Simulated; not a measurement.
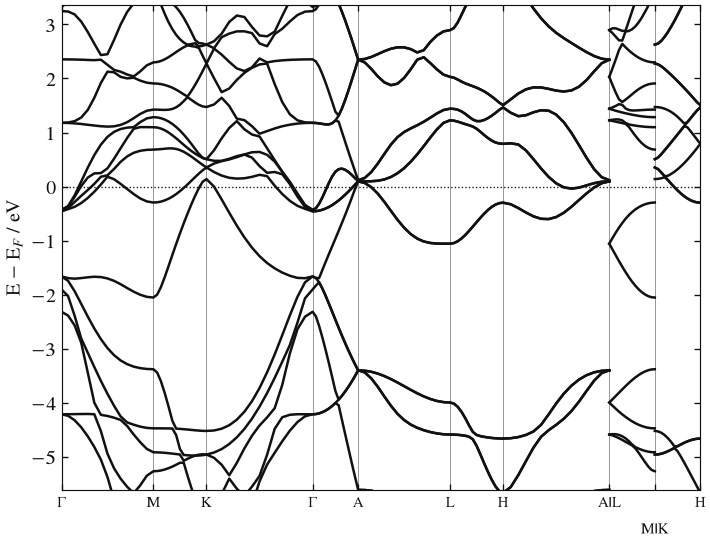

Band structure. Energies are counted from the Fermi level.

Which Bravais lattice do the labels of the path belong to?

A hexagonal (primitive) lattice: the path Γ–M–K–Γ–A–L–H–A|L–M|K–H runs through the special points of its Brillouin zone.

This input was run:

```yaml
crystal:
  lattice:
    - [3.559, 0.0, 0.0]
    - [-1.7795, 3.0821844121, 0.0]
    - [0.0, 0.0, 6.22]
  atoms:
    - { symbol: Se, position: [0.6666666667, 0.3333333333, 0.75] }
    - { symbol: Se, position: [0.3333333333, 0.6666666667, 0.25] }
    - { symbol: Ti, position: [0.0, 0.0, 0.5] }
    - { symbol: Ti, position: [0.0, 0.0, 0.0] }
hamiltonian:
  xc: pbesol
  pseudopotentials: { kind: paw }
kpoints:
  mp_grid: { grid: [9, 9, 5] }
  band_path:
    path:
      - [[0.0, 0.0, 0.0], [0.5, 0.0, 0.0], [0.3333333333, 0.3333333333, 0.0], [0.0, 0.0, 0.0], [0.0, 0.0, 0.5], [0.5, 0.0, 0.5], [0.3333333333, 0.3333333333, 0.5], [0.0, 0.0, 0.5]]
      - [[0.5, 0.0, 0.5], [0.5, 0.0, 0.0]]
      - [[0.3333333333, 0.3333333333, 0.0], [0.3333333333, 0.3333333333, 0.5]]
    npoints: 14
scf:
  occupations: { method: fermi_dirac, width: 0.05 }
  n_extra_bands: 10
output:
  forces: true
  stress: true
  eigenvalues: true
  fatbands: true
  write_density: true
  write_potential: true
  elf: true
  volumetric_format: npy
```

System: NiAs-type TiSe, space group P6_3/mmc (No. 194), 4 atoms in the cell.

Computed with an electronic-structure code: PBEsol, built-in PAW, no spin polarisation, no spin-orbit coupling, 9×9×5 k mesh, 420 eV cutoff, Fermi-Dirac smearing of 0.05 eV.

Metal, semiconductor or insulator?

A metal: 5 bands cross the Fermi level along this path.

On which lines of the path do bands cross the Fermi level?

Bands cross the Fermi level on Γ–M, M–K, K–Γ, Γ–A, A–L, H–A and K–H, and not on L–H and L–M.

Which levels at M lie nearest to the Fermi level?

At M the nearest levels lie 0.30 eV below and 0.68 eV above the Fermi level.

Spin-orbit coupling is left out, which matters for Se. The PAW data sets were made with another functional.

A run of the PBEsol band structure behind this (4 atoms in its input) took 16 s of wall time on one thread of Intel Xeon at 2.3 GHz, with a peak memory of 0.5 GiB. Command: `dft run input.yaml --threads 1 --pin off --max-ram 3584MiB --backend cpu --events-out ev --progress --plain --runs-dir out`. The host was shared, and the program was a development build.
